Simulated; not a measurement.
# Heat capacity of KTaO₃ from its phonons

KTaO₃, cubic, space group Pm3̄m (No. 221), with a = 3.950 Å. The phonons behind the curve were computed with LDA, with spin–orbit coupling from the forces in 3 × 3 × 3 supercells with displaced atoms (a plane-wave cutoff of 420 eV and 6 × 6 × 6 k-points for the unit cell), at the computed lattice constants.

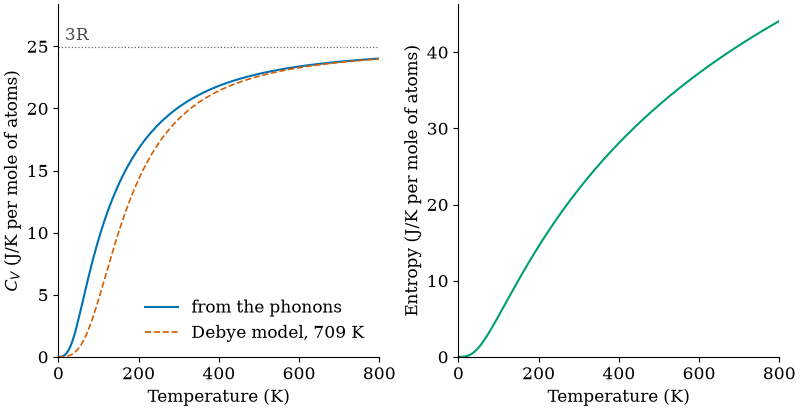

At 300 K the heat capacity is 20.1 J/K per mole of atoms, 81 % of the classical 3R = 24.9. Half of 3R is reached at 132 K and 90 % at 458 K. The highest phonon frequency is 962 cm⁻¹, which corresponds to 1384 K: far below that temperature the stiffest modes are hardly excited. The dashed line is a Debye model with 709 K, taken from the second moment of the spectrum. It departs most near 100 K, where it is 4.8 J/K lower than the sum over the computed modes. The vibrational entropy at 300 K is 21.9 J/K per mole of atoms. All of this is harmonic, at constant volume.

The lowest polar modes of KTaO₃ at the zone centre depend strongly on volume, functional and k-points, so their values here are no measure of the real ones.

The run (finite-displacement phonons and thermal conductivity, LDA, spin-orbit, KTaO3, 5 atoms in the unit cell, k-mesh 6×6×6, cutoff 420 eV, supercell 3×3×3, third-order supercell 3×3×3, dense mesh 13×13×13) took 32 min on 1 × NVIDIA GB200 (shared by up to 2 runs) with 18 threads of Arm Neoverse V2, shared host.
